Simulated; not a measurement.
# Bands by layer and vacuum level of bilayer AlClO, part 2 of 4

Wanted: the bands by layer, the work function or ionisation potential, and valence spectra of bilayer AlClO.

DFT, LDA, plane-wave PAW, default files, scalar-relativistic.

So far, gap on the k-mesh (eV): step 2 (the crystal that the slab is cut from) 3.29.

## Step 3: Relaxing the atoms

System of this step: AlClO. The cell holds 12 atoms: 4 Cl, 4 Al and 4 O. Its edges and angles: a = 3.610 Å, b = 3.620 Å, c = 27.272 Å, α = 90.0°, β = 90.0°, γ = 90.0°. It derives from AlClO. How the cell was made: sheets cut from a layered crystal; 2 sheets. Regions: L1, 1 atom (1 Cl); L2, 2 atoms (1 O and 1 Al); L3, 2 atoms (1 Al and 1 O); rest, 7 atoms (3 Cl, 2 Al and 2 O). Vacuum lies along c.

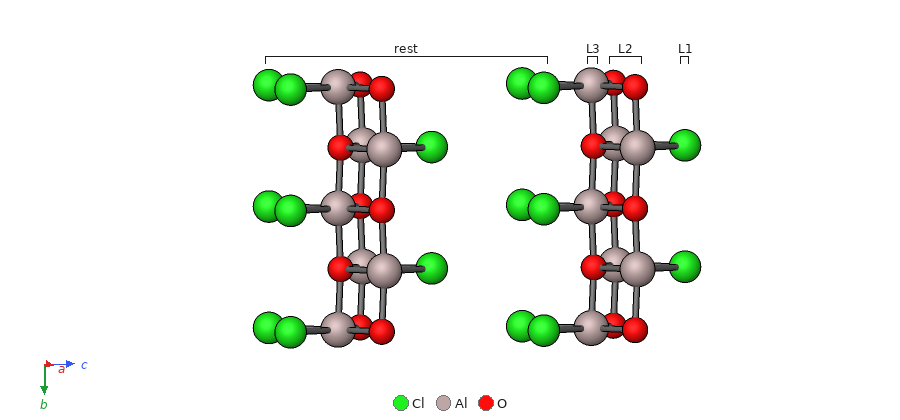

The cell of this step (chlorine green, aluminium light grey, oxygen red). 1×2×1 cells are drawn. Some periodic images of atoms are drawn too.

The cut or typed positions aren't at rest, and spectra shift with geometry, so the relaxation comes first. A dispersion term is on, which sets the spacing of the sheets. Its parameters are those fitted for PBE, a rough choice beside LDA, which binds strongly by itself.

input.yaml

```yaml
crystal:
  lattice:
    - [3.61, 0.0, 0.0]
    - [0.0, 3.62, 0.0]
    - [0.0, 0.0, 27.272]
  atoms:
    - { symbol: Cl, position: [0.5, 0.5, 0.724992666] }
    - { symbol: Al, position: [0.0, 0.5, 0.660307275] }
    - { symbol: O, position: [0.0, 0.0, 0.657494867] }
    - { symbol: O, position: [0.5, 0.5, 0.623745967] }
    - { symbol: Al, position: [0.5, 0.0, 0.620933558] }
    - { symbol: Cl, position: [0.0, 0.0, 0.556248167] }
    - { symbol: Cl, position: [0.5, 0.5, 0.443751833] }
    - { symbol: Al, position: [0.0, 0.5, 0.379066442] }
    - { symbol: O, position: [0.0, 0.0, 0.376254033] }
    - { symbol: O, position: [0.5, 0.5, 0.342505133] }
    - { symbol: Al, position: [0.5, 0.0, 0.339692725] }
    - { symbol: Cl, position: [0.0, 0.0, 0.275007334] }
kpoints:
  mp_grid: { grid: [6, 6, 1] }
scf:
  occupations: { method: fermi_dirac, width: 0.02 }
  n_extra_bands: 11
hamiltonian:
  xc: lda
  pseudopotentials: { kind: paw }
  dispersion: d3bj
output:
  forces: true
  write_potential: true
  volumetric_format: []
relax:
  f_tol: 0.03
  max_steps: 45
```

Started as:

```bash
$ dft run input.yaml --threads 4 --pin off --max-ram 8192MiB --backend cpu --events-out ev --progress --plain --runs-dir out
```

Numbers of over 12 decimals in the logs are rounded to 6 here.

Log:

```text
Warning: the engine holds no damping parameters fitted to this dispersion correction and functional, so the run takes those fitted to pbe (hamiltonian.dispersion, under Limitations)
[...]
Crystal: 12 atoms, lattice volume = 356.396 Å³
Basis set: ecut = 420 eV, 6915 PW (Γ)
Bands: 43, of which v1, the nominal top of the filled ones, is band 32 counted from 1 (31 counted from 0)
Symmetry: 8 space group operations
[...]
k-points: 16 of 36
[...]
SCF iter   1: F=—  HF=-8466.297657 eV  |F-HF|=—  |Δ(HF+E_count)|=         —  Δρ=7.75e-3  dr2=2.13e-1  ethr=1.77e-3  ⟨swp⟩=9.6  Hψ=3960  notcnv=0  defer=1
[...]
SCF iter   6: F=-8466.232712 eV  HF=-8466.232716 eV  |F-HF|=3.58e-6  |Δ(HF+E_count)|=   3.26e-6  Δρ=4.18e-5  dr2=5.11e-6  ethr=2.27e-8  ⟨swp⟩=10.6  Hψ=6421  notcnv=0
SCF 1 converged in 6 iterations: F = -8466.232712 eV  dr2 = 5.11e-6
[...]
relax step   1: F+E_penalty+E_count = -8466.23271229 eV  Δ(F+E_penalty+E_count) = +0.000e0 eV  max|allowed force component| = 2.695e0 eV/Å  Δτ_max = 0.0000 Å  (6 SCF iters, dr2 threshold 2.25e-5 eV, accepted)
[...]
iter 1 solved again at ethr=7.31e-4 eV; its pass at ethr=3.10e-3 eV (dr2=4.68e-1 eV) is discarded
[...]
SCF iter   6: F=-8467.163953 eV  HF=-8467.163958 eV  |F-HF|=4.47e-6  |Δ(HF+E_count)|=   1.38e-5  Δρ=5.94e-5  dr2=8.60e-6  ethr=1.45e-7  ⟨swp⟩=13.2  Hψ=7237  notcnv=0
SCF 2 converged in 6 iterations: F = -8467.163953 eV  dr2 = 8.60e-6
[...]
relax step   2: F+E_penalty+E_count = -8467.16395312 eV  Δ(F+E_penalty+E_count) = -9.312e-1 eV  max|allowed force component| = 1.921e0 eV/Å  Δτ_max = 0.1929 Å  (6 SCF iters, dr2 threshold 1.00e-4 eV, accepted)
[...]
SCF iter   6: F=-8467.918849 eV  HF=-8467.918849 eV  |F-HF|=4.31e-7  |Δ(HF+E_count)|=   2.33e-6  Δρ=2.54e-5  dr2=1.59e-6  ethr=3.98e-8  ⟨swp⟩=12.6  Hψ=6543  notcnv=0
SCF 3 converged in 6 iterations: F = -8467.918849 eV  dr2 = 1.59e-6
  Residual-converged pass: ⟨swp⟩=1.0  Hψ=752  notcnv=0  max |occ|·‖R‖ = 7.0e-9 eV (tolerance 1.0e-8 eV)  dr2=1.59e-6  dr2_onsite=3.70e-8  max |Δocc| = 0.0e0
relax step   3: F+E_penalty+E_count = -8467.91884945 eV  Δ(F+E_penalty+E_count) = -7.549e-1 eV  max|allowed force component| = 4.303e-1 eV/Å  Δτ_max = 0.1947 Å  (6 SCF iters, dr2 threshold 1.00e-4 eV, accepted)
[...]
relax step   4: F+E_penalty+E_count = -8468.00054184 eV  Δ(F+E_penalty+E_count) = -8.169e-2 eV  max|allowed force component| = 2.218e-1 eV/Å  Δτ_max = 0.0850 Å  (6 SCF iters, dr2 threshold 1.16e-5 eV, accepted)
[...]
relax step   5: F+E_penalty+E_count = -8468.05824189 eV  Δ(F+E_penalty+E_count) = -5.770e-2 eV  max|allowed force component| = 9.643e-2 eV/Å  Δτ_max = 0.1944 Å  (7 SCF iters, dr2 threshold 3.08e-6 eV, accepted)
[...]
relax step   6: F+E_penalty+E_count = -8468.06255254 eV  Δ(F+E_penalty+E_count) = -4.311e-3 eV  max|allowed force component| = 8.345e-2 eV/Å  Δτ_max = 0.1237 Å  (7 SCF iters, dr2 threshold 1.76e-6 eV, accepted)
[...]
relax step   7: F+E_penalty+E_count = -8468.06580343 eV  Δ(F+E_penalty+E_count) = -3.251e-3 eV  max|allowed force component| = 1.264e-2 eV/Å  Δτ_max = 0.0469 Å  (6 SCF iters, dr2 threshold 1.32e-6 eV, accepted)
[...]
SCF iter   2: F=-8468.065804 eV  HF=-8468.065804 eV  |F-HF|=1.14e-8  |Δ(HF+E_count)|=   9.65e-9  Δρ=6.61e-6  dr2=9.50e-8  ethr=1.56e-10  ⟨swp⟩=8.2  Hψ=5155  notcnv=0
SCF 8 converged in 2 iterations: F = -8468.065804 eV  dr2 = 9.50e-8
relax step   8: F+E_penalty+E_count = -8468.06580353 eV  Δ(F+E_penalty+E_count) = -1.039e-7 eV  max|allowed force component| = 1.265e-2 eV/Å  Δτ_max = 0.0000 Å  (2 SCF iters, accepted)
NSCF: frozen V_eff on 16 k-points
the band table was solved once a step of the walk had ended and its energy, with any forces and stress, was formed, with the checks that follow a solve (4681 applications of the Hamiltonian). They found nothing against the state; the energy, forces and stress were not computed again (output.eigenvalues in the input reference)
WARN: The output density's exchange-correlation potential varies sharply where the density is thin. Do not read a vacuum level from v_tot or v_xc, or from such a field of the output density. On a cell that repeats whose density bears no net charge and no dipole along the vacuum's axis use v_es (v_loc + v_h of the components); under efield.dipole_correction with no amplitude use v_es + v_field, which holds any externa [...]
SCF converged after 2 iterations
Free energy (F): -8468.065804 eV
[...]
Internal energy: -8468.065804 eV  (E = F + TS)
E sigma→0 (E₀):  -8468.065804 eV
Fermi energy:    0.080747 eV
[...]
--- Forces (eV/Å), atoms counted from 1 ---
  atom   1  Cl    -0.00000000     0.00000000    -0.01264669
  atom   2  Al     0.00000000     0.00000000     0.01245986
  atom   3  O     -0.00000000     0.00000000    -0.00157202
  atom   4  O     -0.00000000     0.00000000     0.00921373
  atom   5  Al    -0.00000000     0.00000000    -0.00215063
  atom   6  Cl    -0.00000000     0.00000000    -0.00987526
  atom   7  Cl    -0.00000000     0.00000000     0.00987526
  atom   8  Al    -0.00000000     0.00000000     0.00215063
  atom   9  O     -0.00000000     0.00000000    -0.00921373
  atom  10  O     -0.00000000     0.00000000     0.00157202
  atom  11  Al     0.00000000     0.00000000    -0.01245986
  atom  12  Cl    -0.00000000     0.00000000     0.01264669
  max |Σ_I F_I| component: 3.47e-18 eV/Å
--- Band table (eV; the first three rows and the last of 16) ---
  k-point 0: bands = [... 28 lower, -2.3172, -2.3019, -2.0222, -2.0043, 2.1033, 2.4508, 2.6717, 2.7412, ... 7 higher]
  k-point 1: bands = [... 28 lower, -2.7530, -2.6818, -1.9932, -1.9658, 2.6848, 2.8726, 3.0331, 3.1269, ... 7 higher]
  k-point 2: bands = [... 28 lower, -2.9462, -2.6480, -2.2251, -2.0265, 3.5680, 3.6220, 3.6287, 3.6863, ... 7 higher]
  k-point 15: bands = [... 28 lower, -2.8710, -2.8710, -2.6424, -2.6424, 4.9671, 4.9671, 5.1097, 5.1097, ... 7 higher]
--- Relaxed structure (8 steps of the walk, 8 accepted, 0 SCFs on fresh bases) ---
  F+E_penalty+E_count = -8468.06580353 eV   max|allowed force component| = 1.265e-2 eV/Å
  atoms:
    - { symbol: Cl, position: [0.5, 0.5, 0.711212] }
    - { symbol: Al, position: [0, 0.5, 0.654266] }
    - { symbol: O, position: [0, 0, 0.639462] }
    - { symbol: O, position: [0.5, 0.5, 0.610286] }
    - { symbol: Al, position: [0.5, 0, 0.595483] }
    - { symbol: Cl, position: [0, 0, 0.539025] }
    - { symbol: Cl, position: [0.5, 0.5, 0.460975] }
    - { symbol: Al, position: [0, 0.5, 0.404517] }
    - { symbol: O, position: [0, 0, 0.389714] }
    - { symbol: O, position: [0.5, 0.5, 0.360538] }
    - { symbol: Al, position: [0.5, 0, 0.345734] }
    - { symbol: Cl, position: [0, 0, 0.288788] }
```

It took 24 s on 4 threads of AMD EPYC 7B13 (Zen 3), shared host; peak memory 0.83 GiB; 87 s of CPU time.

Relaxation path:

| step | energy less that of the first step (eV) | largest force component (eV/Å) |
| --- | --- | --- |
| 1 | 0.0000 | 2.6946 |
| 2 | -0.9312 | 1.9206 |
| 3 | -1.6861 | 0.4303 |
| 4 | -1.7678 | 0.2218 |
| 5 | -1.8255 | 0.0964 |
| 6 | -1.8298 | 0.0834 |
| 7 | -1.8331 | 0.0126 |
| 8 | -1.8331 | 0.0126 |

The run keeps the 8 symmetry operations that it works with, so distortions that break them were not tested.

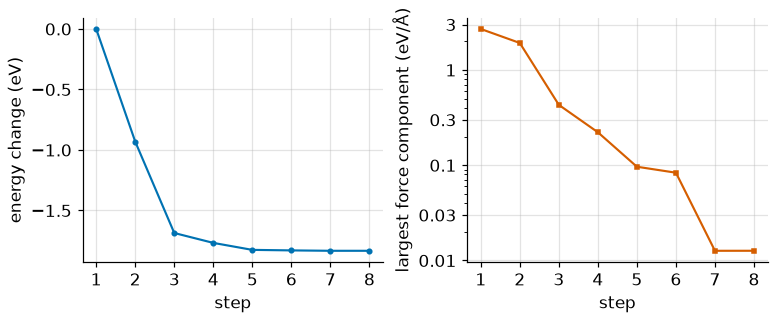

Energy and largest force along the relaxation.

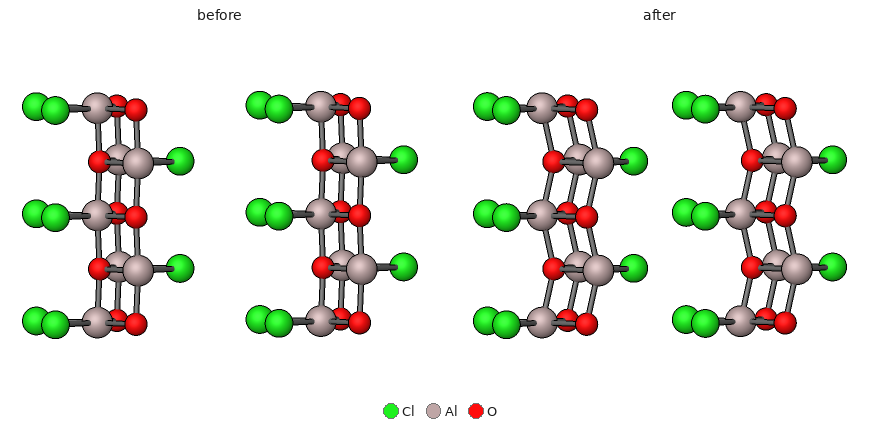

The structure before and after the relaxation, drawn at the same scale.

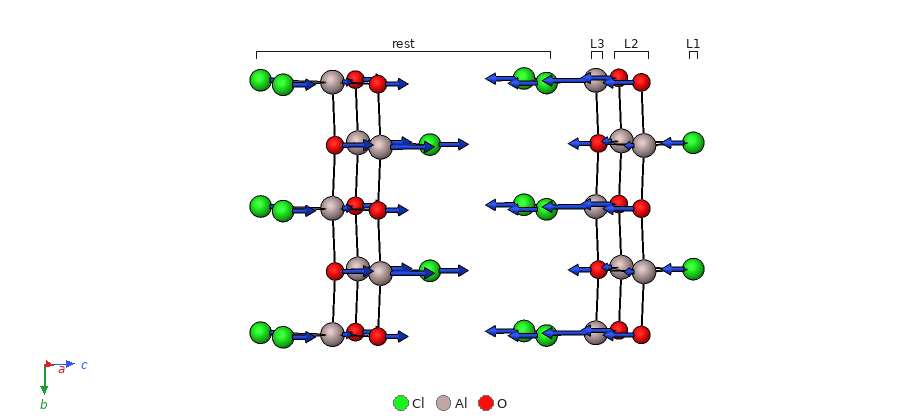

Displacements in the relaxation, exaggerated; the longest in the cell stands for 0.69 Å. 1×2×1 cells are drawn. Some periodic images of atoms are drawn too.

The atoms that moved most (Å):

| atom | dx | dy | dz | length |
| --- | --- | --- | --- | --- |
| Al8 | 0.000 | 0.000 | 0.694 | 0.694 |
| Al5 | 0.000 | 0.000 | -0.694 | 0.694 |
| O3 | 0.000 | 0.000 | -0.492 | 0.492 |
| O10 | 0.000 | 0.000 | 0.492 | 0.492 |
| Cl7 | 0.000 | 0.000 | 0.470 | 0.470 |
| Cl6 | 0.000 | 0.000 | -0.470 | 0.470 |
| Cl12 | 0.000 | 0.000 | 0.376 | 0.376 |
| Cl1 | 0.000 | 0.000 | -0.376 | 0.376 |

A gap read on the k-mesh alone can miss the band edges.

Numbers from this step:

```
free energy                                                         : -8468.0658 eV
Fermi energy                                                        : 0.08075 eV
gap on the k-mesh                                                   : 4.069 eV
ionisation potential, upper face                                    : 7.962 eV
upper vacuum level less the lowest empty level (Kohn–Sham affinity) : 3.893 eV
ionisation potential, lower face                                    : 7.962 eV
```

Moves this large partly reflect the lattice, which isn't this functional's own: the parent crystal stands at -7.8 GPa.

## Step 4: Layer-resolved bands, DOS and potential

The main run: bands along the zone's path, each state's share in the top and middle regions, the DOS and the planar potential.

input.yaml

```yaml
crystal:
  lattice:
    - [3.61, 0.0, 0.0]
    - [0.0, 3.62, 0.0]
    - [0.0, 0.0, 27.272]
  atoms:
    - { symbol: Cl, position: [0.5, 0.5, 0.7112121132] }
    - { symbol: Al, position: [0.0, 0.5, 0.6542661722] }
    - { symbol: O, position: [0.0, 0.0, 0.6394621405] }
    - { symbol: O, position: [0.5, 0.5, 0.6102856158] }
    - { symbol: Al, position: [0.5, 0.0, 0.5954831023] }
    - { symbol: Cl, position: [0.0, 0.0, 0.539024555] }
    - { symbol: Cl, position: [0.5, 0.5, 0.460975445] }
    - { symbol: Al, position: [0.0, 0.5, 0.4045168977] }
    - { symbol: O, position: [0.0, 0.0, 0.3897143842] }
    - { symbol: O, position: [0.5, 0.5, 0.3605378595] }
    - { symbol: Al, position: [0.5, 0.0, 0.3457338278] }
    - { symbol: Cl, position: [0.0, 0.0, 0.2887878868] }
kpoints:
  mp_grid: { grid: [8, 8, 1] }
scf:
  occupations: { method: fermi_dirac, width: 0.02 }
  n_extra_bands: 12
hamiltonian:
  xc: lda
  pseudopotentials: { kind: paw }
output:
  forces: true
  write_potential: true
  volumetric_format: []
  efg: { contact_densities: true }
  dos:
    projected: true
    de: 0.05
    e_range: [-30, 12]
    method: { smearing: { sigma: 0.12, scheme: gaussian } }
  eigenstates:
    kpoints:
      - [0.5, 0.0, 0.0]
      - [0.45, 0.0, 0.0]
      - [0.4, 0.0, 0.0]
      - [0.35, 0.0, 0.0]
      - [0.3, 0.0, 0.0]
      - [0.25, 0.0, 0.0]
      # [... 28 more points ...]
      - [0.5, 0.125, 0.0]
      - [0.5, 0.0625, 0.0]
    e_range: [-8.0, 6.0]
    unfold:
      supercell_matrix: [[1, 0, 0], [0, 1, 0], [0, 0, 1]]
      layers:
        axis: 3
        edges: [0.142118, 0.375126, 0.413661, 0.586339, 0.624873, 0.857882]
```

Log:

```text
[...]
Crystal: 12 atoms, lattice volume = 356.396 Å³
Basis set: ecut = 420 eV, 6915 PW (Γ)
Bands: 44, of which v1, the nominal top of the filled ones, is band 32 counted from 1 (31 counted from 0)
Symmetry: 8 space group operations
[...]
k-points: 25 of 64
[...]
SCF iter   1: F=—  HF=-8465.920284 eV  |F-HF|=—  |Δ(HF+E_count)|=         —  Δρ=7.41e-3  dr2=1.85e-1  ethr=1.77e-3  ⟨swp⟩=10.7  Hψ=6679  notcnv=0  defer=3
[...]
SCF iter   8: F=-8465.866043 eV  HF=-8465.866043 eV  |F-HF|=2.91e-9  |Δ(HF+E_count)|=   4.57e-8  Δρ=2.32e-6  dr2=1.55e-8  ethr=1.56e-10  ⟨swp⟩=23.5  Hψ=10724  notcnv=0
the search or the solves at the SCF's close seem to have found levels that the self-consistency loop had missed (the run counts 1). By its estimate they hold under 1e-12 electrons; where the run keeps them, the occupations were computed again with them
SCF 1 converged in 8 iterations: F = -8465.866043 eV  dr2 = 1.55e-8
[...]
SCF converged after 8 iterations
Free energy (F): -8465.866043 eV
[...]
Internal energy: -8465.866043 eV  (E = F + TS)
E sigma→0 (E₀):  -8465.866043 eV
Fermi energy:    0.087210 eV
[...]
--- Forces (eV/Å), atoms counted from 1 ---
  atom   1  Cl    -0.00000000     0.00000000     0.07958610
  atom   2  Al     0.00000000     0.00000000     0.06127452
  atom   3  O     -0.00000000     0.00000000     0.00593316
  atom   4  O     -0.00000000     0.00000000     0.01788882
  atom   5  Al    -0.00000000     0.00000000     0.01844850
  atom   6  Cl    -0.00000000     0.00000000    -0.01141264
  atom   7  Cl    -0.00000000     0.00000000     0.01141264
  atom   8  Al    -0.00000000     0.00000000    -0.01844850
  atom   9  O     -0.00000000     0.00000000    -0.01788882
  atom  10  O     -0.00000000     0.00000000    -0.00593316
  atom  11  Al     0.00000000     0.00000000    -0.06127452
  atom  12  Cl    -0.00000000     0.00000000    -0.07958610
  max |Σ_I F_I| component: 1.39e-17 eV/Å
[...]
atom   1  Cl V_zz =   +13.250159   η = 0.7006   by run symmetry: allowed
            electrostatic potential = -1769.292993 V   contact ρ = 23905.554337 e/Å³
  atom   2  Al V_zz =    -4.026773   η = 0.3492   by run symmetry: allowed
            electrostatic potential = -1219.203109 V   contact ρ = 9978.739351 e/Å³
  atom   3  O  V_zz =    -4.955548   η = 0.6395   by run symmetry: allowed
            electrostatic potential = -613.749329 V   contact ρ = 2123.333603 e/Å³
  atom   4  O  V_zz =    -4.930621   η = 0.6332   by run symmetry: allowed
            electrostatic potential = -613.745573 V   contact ρ = 2123.332452 e/Å³
  atom   5  Al V_zz =    -3.983645   η = 0.3595   by run symmetry: allowed
            electrostatic potential = -1219.225437 V   contact ρ = 9978.767207 e/Å³
  atom   6  Cl V_zz =   +12.985833   η = 0.7111   by run symmetry: allowed
            electrostatic potential = -1769.247737 V   contact ρ = 23905.919684 e/Å³
  atom   7  Cl V_zz =   +12.985833   η = 0.7111   by run symmetry: allowed
            electrostatic potential = -1769.247737 V   contact ρ = 23905.919684 e/Å³
  atom   8  Al V_zz =    -3.983645   η = 0.3595   by run symmetry: allowed
            electrostatic potential = -1219.225437 V   contact ρ = 9978.767207 e/Å³
  atom   9  O  V_zz =    -4.930621   η = 0.6332   by run symmetry: allowed
            electrostatic potential = -613.745573 V   contact ρ = 2123.332452 e/Å³
  atom  10  O  V_zz =    -4.955548   η = 0.6395   by run symmetry: allowed
            electrostatic potential = -613.749329 V   contact ρ = 2123.333603 e/Å³
  atom  11  Al V_zz =    -4.026773   η = 0.3492   by run symmetry: allowed
            electrostatic potential = -1219.203109 V   contact ρ = 9978.739351 e/Å³
  atom  12  Cl V_zz =   +13.250159   η = 0.7006   by run symmetry: allowed
            electrostatic potential = -1769.292993 V   contact ρ = 23905.554337 e/Å³
--- Band table (eV; the first three rows and the last of 25) ---
  k-point 0: bands = [... 28 lower, -2.3173, -2.3020, -2.0224, -2.0044, 2.1032, 2.4508, 2.6717, 2.7411, ... 8 higher]
  k-point 1: bands = [... 28 lower, -2.6024, -2.5450, -1.9792, -1.9748, 2.4536, 2.6998, 2.8885, 2.9748, ... 8 higher]
  k-point 2: bands = [... 28 lower, -2.8925, -2.7586, -2.0849, -1.9720, 3.1955, 3.2770, 3.3496, 3.4443, ... 8 higher]
  k-point 24: bands = [... 28 lower, -2.8710, -2.8710, -2.6425, -2.6425, 4.9670, 4.9670, 5.1097, 5.1097, ... 8 higher]
```

Wall time 15 s (4 threads); peak memory 0.98 GiB.

This step gave:

- free energy: -8465.8660 eV
- Fermi energy: 0.08721 eV
- gap on the k-mesh: 4.075 eV
- share of occupied states in no projected shell: 0.0073 of the occupied states in the window
- ionisation potential, upper face: 7.968 eV
- ionisation potential, lower face: 7.968 eV

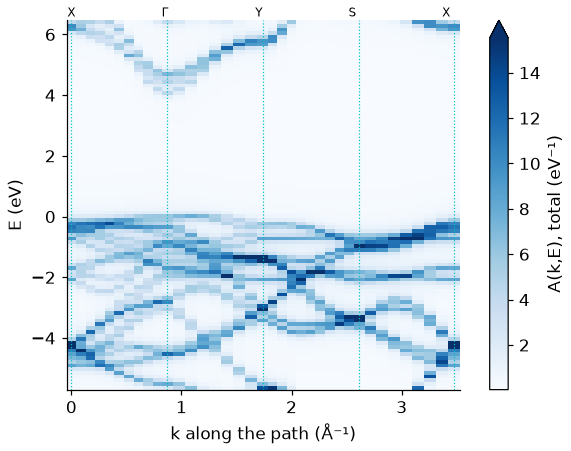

A(k,E), total over k along the path and E. Zero: valence-band maximum.

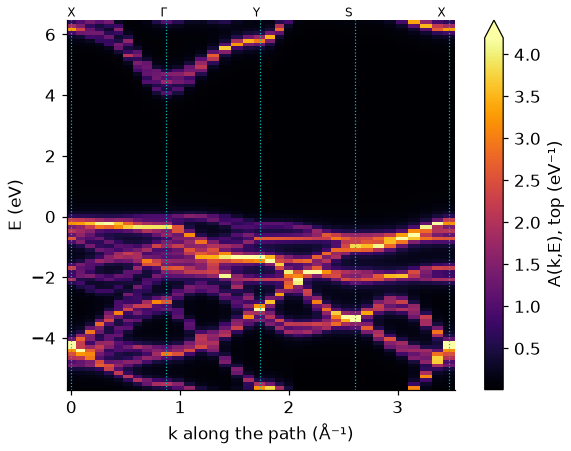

A(k,E), top over k along the path and E. Zero: valence-band maximum.

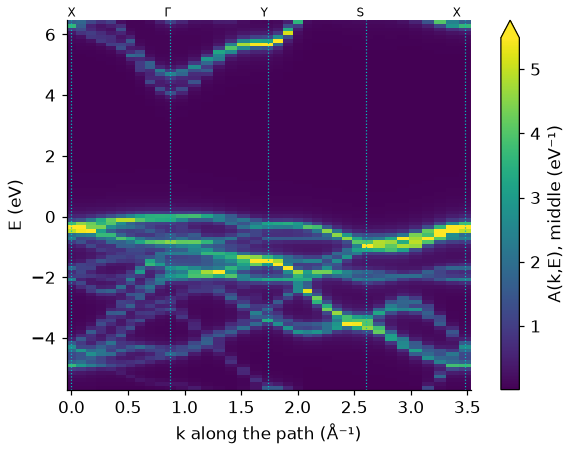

A(k,E), middle over k along the path and E. Zero: valence-band maximum.

[end of part 2 of 4]

[Logs are printed without paths, hosts, clocks, repeated set-up lines and the standing remarks that a program may print on its own settings, such as how far it seeks lower states.]

[Hosts, paths, dates, database ids (printed as entryN), source tags and the programs' standing remarks are cut or masked in the printed files.]

[Maps of the electrostatic potential energy from the program leave out the sawtooth potential of an applied field or a dipole correction, so their vacuum need not be flat; work functions include it.]
